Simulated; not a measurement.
# BH4 (doublet): correlated methods under varied settings at distance B1–H4 along a hydrogen transfer = 1.110 Å

Aim: run BH4 (doublet) at one geometry under a spread of methods and options, and see what each costs and gives.

Method: the settings change from run to run; program: unnamed code, Gaussian basis.

7 further runs of the same task are left out: 4 that didn't finish, 3 set aside as unsound or not needed.

## Step 1: The system

The geometry derives from fragments relaxed apart (PBE0/def2-TZVP) and kept rigid, so it is no stationary point. A hydrogen atom is moved between rigid fragments.

5 atoms, charge 0, spin multiplicity 2.

Atoms are counted from 1 here; the program's logs count them from 0.

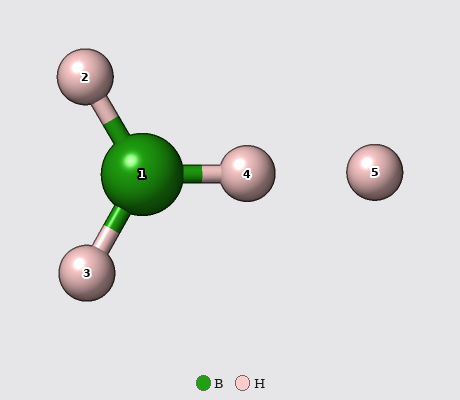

The structure; boron green, hydrogen pink; atoms are numbered from 1 in the order of the file.

## Step 2: CASCI(5,8)/6-31G

in.yaml

```yaml
crystal:
  periodic: [false, false, false]
  atoms:
    - {symbol: B, position_ang: [-0.161589, 0.000000, 0.000000]}
    - {symbol: H, position_ang: [-0.758322, 1.033571, 0.000000]}
    - {symbol: H, position_ang: [-0.758322, -1.033571, 0.000000]}
    - {symbol: H, position_ang: [0.948411, 0.000000, 0.000000]}
    - {symbol: H, position_ang: [2.301411, 0.000000, 0.000000]}
basis:
  gaussian: {orbitals: 6-31G}
magnetization: {spin_polarized: false, initial_magnetization: 1}
correlation: {active_space: {window: {electrons: 5, orbitals: 8}, fixed_orbitals: true}}
accuracy: high
scf: {lower_state_search: full}
output: {forces: true}
```

On the command line:

```bash
> dft run in.yaml --threads 1 --pin off --events-out ev --progress --plain --max-ram 2393MiB
```

Log:

```text
Functional definition: HF
  name "HF"
  cite "Fock, Z. Phys. 61, 126 (1930) doi:10.1007/BF01340294"
  parent pbe
  exchange = exact_x
  correlation = 0
404 factors; integrals over basis functions are off by at most 3.1e-9 eV
mean field evaluation 1: about -729.6157 eV, gradient 1.0e1 eV
mean field evaluation 2: about -729.6104 eV, gradient 1.0e1 eV
mean field evaluation 4: about -730.6535 eV, gradient 7.3e-1 eV
mean field evaluation 8: about -730.6601 eV, gradient 2.0e-5 eV
mean field evaluation 16: about -725.7775 eV, gradient 3.0e1 eV
mean field evaluation 32: about -730.6615 eV, gradient 1.0e0 eV
mean field -730.66014152 eV, -26.8512649416 hartree, gradient 3.7e-8 eV, S^2 0.750000; 3 other end points of the search recorded, 0 dependent functions left out
reference -730.66014152 eV, -26.8512649416 hartree; 5, 4 occupied and 12, 13 virtual orbitals, 404 factors
state -731.01550995 eV, -26.8643244904 hartree
the calculation of the forces begins
Total energy: -731.01550995 eV, -26.8643244904 hartree
Atom 0 at    -0.161589     0.000000     0.000000 Å, force    -2.636538    -0.000000    -0.000000 eV/Å
Atom 1 at    -0.758322     1.033571     0.000000 Å, force    -0.134162     0.123853     0.000000 eV/Å
Atom 2 at    -0.758322    -1.033571     0.000000 Å, force    -0.134162    -0.123853     0.000000 eV/Å
Atom 3 at     0.948411     0.000000     0.000000 Å, force     1.537271    -0.000000    -0.000000 eV/Å
Atom 4 at     2.301411     0.000000     0.000000 Å, force     1.367591     0.000000     0.000000 eV/Å
Dipole moment:    -0.055228    -0.000000    -0.000000 e Å
```

Wall time 0.21 s (1 thread of Arm Neoverse V2, shared host).

From the report: 444 determinants; active occupations 1.99, 1.99, 1.00, 0.01, 0.01, 0.00, 0.00, 0.00.

## Step 3: CCSD on ROHF/6-31G

in.yaml: that of step 2 with these lines changed.

```diff
@@ -11,5 +11,4 @@
 magnetization: {spin_polarized: false, initial_magnetization: 1}
-correlation: {active_space: {window: {electrons: 5, orbitals: 8}, fixed_orbitals: true}}
-accuracy: high
-scf: {lower_state_search: full}
+correlation: {method: ccsd, electrons: valence, diis_vectors: 1}
+scf: {lower_state_search: off}
 output: {forces: true}
```

Same command.

Log:

```text
Functional definition: HF
  name "HF"
  cite "Fock, Z. Phys. 61, 126 (1930) doi:10.1007/BF01340294"
  parent pbe
  exchange = exact_x
  correlation = 0
these checks for a lower state are left out or cut short: starts, cluster_reference, orbital_swaps, neighbouring_geometries, increment
254 factors; integrals over basis functions are off by at most 3.8e-4 eV
mean field evaluation 1: about -729.6157 eV, gradient 1.0e1 eV
mean field evaluation 2: about -729.6104 eV, gradient 1.0e1 eV
mean field evaluation 4: about -730.6534 eV, gradient 7.3e-1 eV
mean field evaluation 8: about -730.6601 eV, gradient 2.0e-5 eV
mean field -730.66012019 eV, -26.8512641576 hartree, gradient 1.0e-6 eV, S^2 0.750000; 0 other end points of the search recorded, 0 dependent functions left out
1 core orbitals not correlated: weight in the atoms' cores, before any rotation towards them, 1.000 or more for the frozen orbitals, at most 0.000 for the correlated occupied ones
reference -730.66012019 eV, -26.8512641576 hartree; 4, 3 occupied and 12, 13 virtual orbitals, 254 factors
second order -1.51763044 eV of doubles, -0.01895467 eV of singles
cycle   1  -1.87123249 eV  change   -3.3e-1 eV  update   4.0e-2
cycle   2  -1.99898106 eV  change   -1.3e-1 eV  update   1.5e-2
cycle   3  -2.00730550 eV  change   -8.3e-3 eV  update   4.5e-3
cycle   4  -2.00786618 eV  change   -5.6e-4 eV  update   2.1e-3
cycle   5  -2.00680807 eV  change    1.1e-3 eV  update   7.2e-4
cycle   6  -2.00618281 eV  change    6.3e-4 eV  update   2.8e-4
cycle   7  -2.00599805 eV  change    1.8e-4 eV  update   1.0e-4
cycle   8  -2.00591421 eV  change    8.4e-5 eV  update   5.2e-5
cycle   9  -2.00589698 eV  change    1.7e-5 eV  update   2.5e-5
cycle  10  -2.00589136 eV  change    5.6e-6 eV  update   1.4e-5
cycle  11  -2.00589101 eV  change    3.5e-7 eV  update   6.6e-6
cycle  12  -2.00589117 eV  change   -1.6e-7 eV  update   3.3e-6
the calculation of the forces begins
Total energy: -732.66601136 eV, -26.9249792985 hartree
Atom 0 at    -0.161589     0.000000     0.000000 Å, force    -3.149056    -0.000000    -0.000000 eV/Å
Atom 1 at    -0.758322     1.033571     0.000000 Å, force    -0.150862     0.213939     0.000000 eV/Å
Atom 2 at    -0.758322    -1.033571     0.000000 Å, force    -0.150862    -0.213939     0.000000 eV/Å
Atom 3 at     0.948411     0.000000     0.000000 Å, force     2.299805    -0.000000    -0.000000 eV/Å
Atom 4 at     2.301411     0.000000     0.000000 Å, force     1.150975     0.000000    -0.000000 eV/Å
Dipole moment:    -0.071218    -0.000000     0.000000 e Å
Checks for a lower state left out: starts, cluster_reference, orbital_swaps, neighbouring_geometries, increment
```

Run time: 0.21 s. Hardware: 1 thread of Arm Neoverse V2, shared host.

From the report: correlation -2.0059 eV; T1 0.012; largest double amplitude 0.05.

## Step 4: CISDT/6-31G

in.yaml: that of step 3 with these lines changed.

```diff
@@ -11,4 +11,2 @@
 magnetization: {spin_polarized: false, initial_magnetization: 1}
-correlation: {method: ccsd, electrons: valence, diis_vectors: 1}
-scf: {lower_state_search: off}
-output: {forces: true}
+correlation: {active_space: {ras: {orbitals: [3, 1, 12], electrons: 7, max_holes: 3, max_particles: 3}, fixed_orbitals: true}}
```

Launched as before.

Log:

```text
Functional definition: HF
  name "HF"
  cite "Fock, Z. Phys. 61, 126 (1930) doi:10.1007/BF01340294"
  parent pbe
  exchange = exact_x
  correlation = 0
254 factors; integrals over basis functions are off by at most 3.8e-4 eV
mean field evaluation 1: about -729.6157 eV, gradient 1.0e1 eV
mean field evaluation 2: about -729.6104 eV, gradient 1.0e1 eV
mean field evaluation 4: about -730.6534 eV, gradient 7.3e-1 eV
mean field evaluation 8: about -730.6601 eV, gradient 2.0e-5 eV
mean field -730.66012019 eV, -26.8512641576 hartree, gradient 1.0e-6 eV, S^2 0.750000; 0 other end points of the search recorded, 0 dependent functions left out
reference -730.66012019 eV, -26.8512641576 hartree; 5, 4 occupied and 12, 13 virtual orbitals, 254 factors
state -732.65409129 eV, -26.9245412441 hartree
Total energy: -732.65409129 eV, -26.9245412441 hartree
```

Run time: 0.45 s. Hardware: 1 thread of Arm Neoverse V2, shared host.

From the report: 12,863 determinants.

## Step 5: MRCISD+Q(1,7)/6-31G*

in.yaml: that of step 4 with these lines changed.

```diff
@@ -9,4 +9,6 @@
 basis:
-  gaussian: {orbitals: 6-31G}
+  gaussian: {orbitals: "6-31G*"}
 magnetization: {spin_polarized: false, initial_magnetization: 1}
-correlation: {active_space: {ras: {orbitals: [3, 1, 12], electrons: 7, max_holes: 3, max_particles: 3}, fixed_orbitals: true}}
+hamiltonian: {pseudopotentials: {relativity: none}}
+correlation: {method: fic_mrcisd_q, electrons: all, active_space: {window: {electrons: 1, orbitals: 7}}}
+scf: {lower_state_search: off}
```

The command is unchanged.

Log:

```text
Functional definition: HF
  name "HF"
  cite "Fock, Z. Phys. 61, 126 (1930) doi:10.1007/BF01340294"
  parent pbe
  exchange = exact_x
  correlation = 0
these checks for a lower state are left out or cut short: stability, starts, cluster_reference, orbital_swaps, neighbouring_geometries, increment
267 factors; integrals over basis functions are off by at most 6.4e-4 eV
mean field evaluation 1: about -729.8997 eV, gradient 1.1e1 eV
mean field evaluation 2: about -729.9005 eV, gradient 1.1e1 eV
mean field evaluation 4: about -730.9904 eV, gradient 7.5e-1 eV
mean field evaluation 8: about -730.9970 eV, gradient 1.4e-4 eV
mean field -730.99698101 eV, -26.8636435647 hartree, gradient 1.3e-6 eV, S^2 0.750000; 0 other end points of the search recorded, 0 dependent functions left out
reference -730.99698101 eV, -26.8636435647 hartree; 5, 4 occupied and 18, 19 virtual orbitals, 267 factors
state -730.99698101 eV, -26.8636435647 hartree
contracted CI cycle   1: correlation 0.00000000 eV, 0.0000000000 hartree, residual 1.49e1 eV
contracted CI cycle   2: correlation -2.58124544 eV, -0.0948590203 hartree, residual 2.40e0 eV
contracted CI cycle   3: correlation -2.65917598 eV, -0.0977229149 hartree, residual 5.51e-1 eV
contracted CI cycle   4: correlation -2.66453254 eV, -0.0979197649 hartree, residual 1.31e-1 eV
contracted CI cycle   5: correlation -2.66482481 eV, -0.0979305056 hartree, residual 4.36e-2 eV
contracted CI cycle   6: correlation -2.66486615 eV, -0.0979320246 hartree, residual 1.61e-2 eV
contracted CI cycle   7: correlation -2.66487067 eV, -0.0979321908 hartree, residual 5.52e-3 eV
contracted CI cycle   8: correlation -2.66487110 eV, -0.0979322067 hartree, residual 1.39e-3 eV
state -730.99698101 eV, -26.8636435647 hartree; corrected -733.78632263 eV, -26.9661499784 hartree
WARN: 6 active orbitals are nearly empty or full. The corrections depend on them more than the energy does, and are more stable in an active space without them
Total energy: -733.78632263 eV, -26.9661499784 hartree
Checks for a lower state left out: stability, starts, cluster_reference, orbital_swaps, neighbouring_geometries, increment
```

Wall time 0.69 s (1 thread of Arm Neoverse V2, shared host).

From the report: 4 determinants; active occupations 1.00, 0.00, 0.00, 0.00, 0.00, 0.00, 0.00. The report marks this result as in doubt.

## Step 6: CISD/6-31G

in.yaml

```yaml
crystal:
  periodic: [false, false, false]
  atoms:
    - {symbol: B, position_ang: [-0.161589, 0.000000, 0.000000]}
    - {symbol: H, position_ang: [-0.758322, 1.033571, 0.000000]}
    - {symbol: H, position_ang: [-0.758322, -1.033571, 0.000000]}
    - {symbol: H, position_ang: [0.948411, 0.000000, 0.000000]}
    - {symbol: H, position_ang: [2.301411, 0.000000, 0.000000]}
basis:
  gaussian: {orbitals: 6-31G}
magnetization: {spin_polarized: false, initial_magnetization: 1}
hamiltonian: {pseudopotentials: {relativity: scalar}}
correlation: {active_space: {ras: {orbitals: [3, 1, 12], electrons: 7, max_holes: 2, max_particles: 2}, fixed_orbitals: true}}
```

Launched as before.

Log:

```text
Functional definition: HF
  name "HF"
  cite "Fock, Z. Phys. 61, 126 (1930) doi:10.1007/BF01340294"
  parent pbe
  exchange = exact_x
  correlation = 0
254 factors; integrals over basis functions are off by at most 3.8e-4 eV
mean field evaluation 1: about -729.7921 eV, gradient 1.0e1 eV
mean field evaluation 2: about -729.7868 eV, gradient 1.0e1 eV
mean field evaluation 4: about -730.8297 eV, gradient 7.3e-1 eV
mean field evaluation 8: about -730.8364 eV, gradient 2.0e-5 eV
mean field -730.83638503 eV, -26.8577417712 hartree, gradient 1.0e-6 eV, S^2 0.750000; 0 other end points of the search recorded, 0 dependent functions left out
reference -730.83638503 eV, -26.8577417712 hartree; 5, 4 occupied and 12, 13 virtual orbitals, 254 factors
state -732.79623575 eV, -26.9297649569 hartree
Total energy: -732.79623575 eV, -26.9297649569 hartree
Relativity: scalar
```

Run time: 0.24 s. Hardware: 1 thread of Arm Neoverse V2, shared host.

From the report: 1,325 determinants.

## Step 7: CASCI(7,5)/def2-mTZVP

in.yaml: that of step 6 with these lines changed.

```diff
@@ -9,5 +9,5 @@
 basis:
-  gaussian: {orbitals: 6-31G}
+  gaussian: {orbitals: def2-mTZVP, point_charges: [{charge: 0.50, position_ang: [5.742, 0.856, -0.361]}]}
 magnetization: {spin_polarized: false, initial_magnetization: 1}
-hamiltonian: {pseudopotentials: {relativity: scalar}}
-correlation: {active_space: {ras: {orbitals: [3, 1, 12], electrons: 7, max_holes: 2, max_particles: 2}, fixed_orbitals: true}}
+correlation: {active_space: {window: {electrons: 7, orbitals: 5}, fixed_orbitals: true}}
+accuracy: high
```

Same command.

Log:

```text
Functional definition: HF
  name "HF"
  cite "Fock, Z. Phys. 61, 126 (1930) doi:10.1007/BF01340294"
  parent pbe
  exchange = exact_x
  correlation = 0
626 factors; integrals over basis functions are off by at most 7.9e-9 eV
mean field evaluation 1: about -730.1276 eV, gradient 1.1e1 eV
mean field evaluation 2: about -730.1242 eV, gradient 1.1e1 eV
mean field evaluation 4: about -731.2503 eV, gradient 7.4e-1 eV
mean field evaluation 8: about -731.2579 eV, gradient 6.1e-4 eV
mean field -731.25785041 eV, -26.8732303381 hartree, gradient 1.2e-8 eV, S^2 0.750000; 0 other end points of the search recorded, 0 dependent functions left out
reference -731.25785041 eV, -26.8732303381 hartree; 5, 4 occupied and 26, 27 virtual orbitals, 626 factors
state -731.29357356 eV, -26.8745431397 hartree
Total energy: -731.29357356 eV, -26.8745431397 hartree
```

Run time: 0.15 s. Hardware: 1 thread of Arm Neoverse V2, shared host.

From the report: 50 determinants; active occupations 2.00, 2.00, 2.00, 1.00, 0.00.

## Step 8: CASSCF(3,7)/6-31G

in.yaml: that of step 7 with these lines changed.

```diff
@@ -9,5 +9,4 @@
 basis:
-  gaussian: {orbitals: def2-mTZVP, point_charges: [{charge: 0.50, position_ang: [5.742, 0.856, -0.361]}]}
+  gaussian: {orbitals: 6-31G}
 magnetization: {spin_polarized: false, initial_magnetization: 1}
-correlation: {active_space: {window: {electrons: 7, orbitals: 5}, fixed_orbitals: true}}
-accuracy: high
+correlation: {active_space: {window: {electrons: 3, orbitals: 7}}}
```

Launched as before.

Log:

```text
Functional definition: HF
  name "HF"
  cite "Fock, Z. Phys. 61, 126 (1930) doi:10.1007/BF01340294"
  parent pbe
  exchange = exact_x
  correlation = 0
254 factors; integrals over basis functions are off by at most 3.8e-4 eV
mean field evaluation 1: about -729.6157 eV, gradient 1.0e1 eV
mean field evaluation 2: about -729.6104 eV, gradient 1.0e1 eV
mean field evaluation 4: about -730.6534 eV, gradient 7.3e-1 eV
mean field evaluation 8: about -730.6601 eV, gradient 2.0e-5 eV
mean field -730.66012019 eV, -26.8512641576 hartree, gradient 1.0e-6 eV, S^2 0.750000; 0 other end points of the search recorded, 0 dependent functions left out
reference -730.66012019 eV, -26.8512641576 hartree; 5, 4 occupied and 12, 13 virtual orbitals, 254 factors
state -731.19505488 eV, -26.8709226450 hartree
Total energy: -731.19505488 eV, -26.8709226450 hartree
```

It took 0.48 s on 1 thread of Arm Neoverse V2, shared host.

From the report: 147 determinants; active occupations 1.98, 1.00, 0.02, 0.00, 0.00, 0.00, 0.00.

## Step 9: CCSDT on ROHF/6-31++G**

in.yaml: that of step 8 with these lines changed.

```diff
@@ -9,4 +9,6 @@
 basis:
-  gaussian: {orbitals: 6-31G}
+  gaussian: {orbitals: "6-31++G**"}
 magnetization: {spin_polarized: false, initial_magnetization: 1}
-correlation: {active_space: {window: {electrons: 3, orbitals: 7}}}
+correlation: {method: ccsdt, electrons: outside_noble_gas}
+accuracy: high
+output: {forces: true}
```

Launched as before.

Log:

```text
Functional definition: HF
  name "HF"
  cite "Fock, Z. Phys. 61, 126 (1930) doi:10.1007/BF01340294"
  parent pbe
  exchange = exact_x
  correlation = 0
862 factors; integrals over basis functions are off by at most 3.4e-9 eV
mean field evaluation 1: about -729.9801 eV, gradient 1.1e1 eV
mean field evaluation 2: about -729.9802 eV, gradient 1.1e1 eV
mean field evaluation 4: about -731.1120 eV, gradient 8.4e-1 eV
mean field evaluation 8: about -731.1201 eV, gradient 2.4e-4 eV
mean field evaluation 16: about -731.1119 eV, gradient 8.4e-1 eV
mean field -731.12014951 eV, -26.8681699235 hartree, gradient 1.1e-8 eV, S^2 0.750000; 0 other end points of the search recorded, 0 dependent functions left out
mean field evaluation 32: about -730.0247 eV, gradient 9.1e0 eV
1 core orbitals not correlated: weight in the atoms' cores, before any rotation towards them, 1.000 or more for the frozen orbitals, at most 0.000 for the correlated occupied ones
reference -731.12014951 eV, -26.8681699235 hartree; 4, 3 occupied and 38, 39 virtual orbitals, 862 factors
second order -2.65128513 eV of doubles, -0.02192578 eV of singles
cycle   1  -3.12054759 eV  change   -4.5e-1 eV  update   4.5e-2
cycle   2  -3.32332825 eV  change   -2.0e-1 eV  update   1.8e-2
cycle   3  -3.33251619 eV  change   -9.2e-3 eV  update   5.9e-3
cycle   4  -3.33484503 eV  change   -2.3e-3 eV  update   3.0e-3
cycle   5  -3.33425474 eV  change    5.9e-4 eV  update   9.2e-4
cycle   6  -3.33417472 eV  change    8.0e-5 eV  update   3.1e-4
cycle   7  -3.33435427 eV  change   -1.8e-4 eV  update   1.2e-4
cycle   8  -3.33437329 eV  change   -1.9e-5 eV  update   5.0e-5
cycle   9  -3.33434098 eV  change    3.2e-5 eV  update   2.1e-5
cycle  10  -3.33434168 eV  change   -7.0e-7 eV  update   7.7e-6
cycle  11  -3.33434518 eV  change   -3.5e-6 eV  update   3.3e-6
cycle  12  -3.33434607 eV  change   -9.0e-7 eV  update   1.5e-6
cycle  13  -3.33434598 eV  change    9.6e-8 eV  update   6.3e-7
cycle  14  -3.33434540 eV  change    5.7e-7 eV  update   2.5e-7
cycle  15  -3.33434526 eV  change    1.4e-7 eV  update   9.9e-8
cycle  16  -3.33434529 eV  change   -2.5e-8 eV  update   4.5e-8
cycle  17  -3.33434530 eV  change   -9.5e-9 eV  update   2.2e-8
cycle  18  -3.33434530 eV  change   -7.0e-9 eV  update   1.3e-8
cycle  19  -3.33434531 eV  change   -7.0e-9 eV  update   1.0e-8
cycle  20  -3.33434532 eV  change   -3.7e-9 eV  update   4.1e-9
cycle  21  -3.33434532 eV  change   -1.7e-9 eV  update   1.7e-9
cycle  22  -3.33434532 eV  change   6.4e-11 eV  update  6.7e-10
the calculation of the forces begins
Total energy: -734.45449483 eV, -26.9907048538 hartree
Atom 0 at    -0.161589     0.000000     0.000000 Å, force    -3.172103     0.000000     0.000000 eV/Å
Atom 1 at    -0.758322     1.033571     0.000000 Å, force     0.056699    -0.107667    -0.000000 eV/Å
Atom 2 at    -0.758322    -1.033571     0.000000 Å, force     0.056699     0.107667    -0.000000 eV/Å
Atom 3 at     0.948411     0.000000     0.000000 Å, force     2.114029    -0.000000    -0.000000 eV/Å
Atom 4 at     2.301411     0.000000     0.000000 Å, force     0.944676     0.000000     0.000000 eV/Å
Dipole moment:    -0.091384    -0.000000     0.000000 e Å
```

It took 62 s on 1 thread of Arm Neoverse V2, shared host; peak memory 0.75 GiB.

From the report: correlation -3.3343 eV; T1 0.015; largest double amplitude 0.03.

## Step 10: The runs in one table

Where basis and cores are those of an earlier FCI/6-31G run (-732.6974 eV), and the state is the same kind, the miss against it is given. † marks a result that the program doubts.

| level | correlated | functions | energy (eV) | from FCI (meV) | time |
| --- | --- | --- | --- | --- | --- |
| CASCI(5,8)/6-31G |  | 17 | -731.0155 | 1681.9 | 0.21 s |
| CCSD on ROHF/6-31G | valence | 17 | -732.6660 | 31.4 | 0.21 s |
| CISDT/6-31G | outside noble gas | 17 | -732.6541 | 43.3 | 0.45 s |
| MRCISD+Q(1,7)/6-31G* † | all | 23 | -733.7863 |  | 0.69 s |
| CISD/6-31G (relativity set) | outside noble gas | 17 | -732.7962 |  | 0.24 s |
| CASCI(7,5)/def2-mTZVP (beside a point charge) |  | 31 | -731.2936 |  | 0.15 s |
| CASSCF(3,7)/6-31G |  | 17 | -731.1951 | 1502.3 | 0.48 s |
| CCSDT on ROHF/6-31++G** | outside noble gas | 43 | -734.4545 |  | 62 s |

## Step 11: Results

| quantity | value |
| --- | --- |
| runs | 8 |
| quickest | CASCI(7,5)/def2-mTZVP (beside a point charge), 0.15 s |
| slowest | CCSDT on ROHF/6-31++G**, 62 s |

**Reading.** Total energies in different bases, with other cores or another treatment of relativity can't be set against each other. CCSDT on ROHF/6-31++G** took 414 times as long as CASCI(7,5)/def2-mTZVP (beside a point charge); the jobs differ in more than the method. Among the correlated runs with a miss given, it spans +31 to +43 meV. Hartree-Fock, CASSCF and CASCI lack dynamic correlation by design.
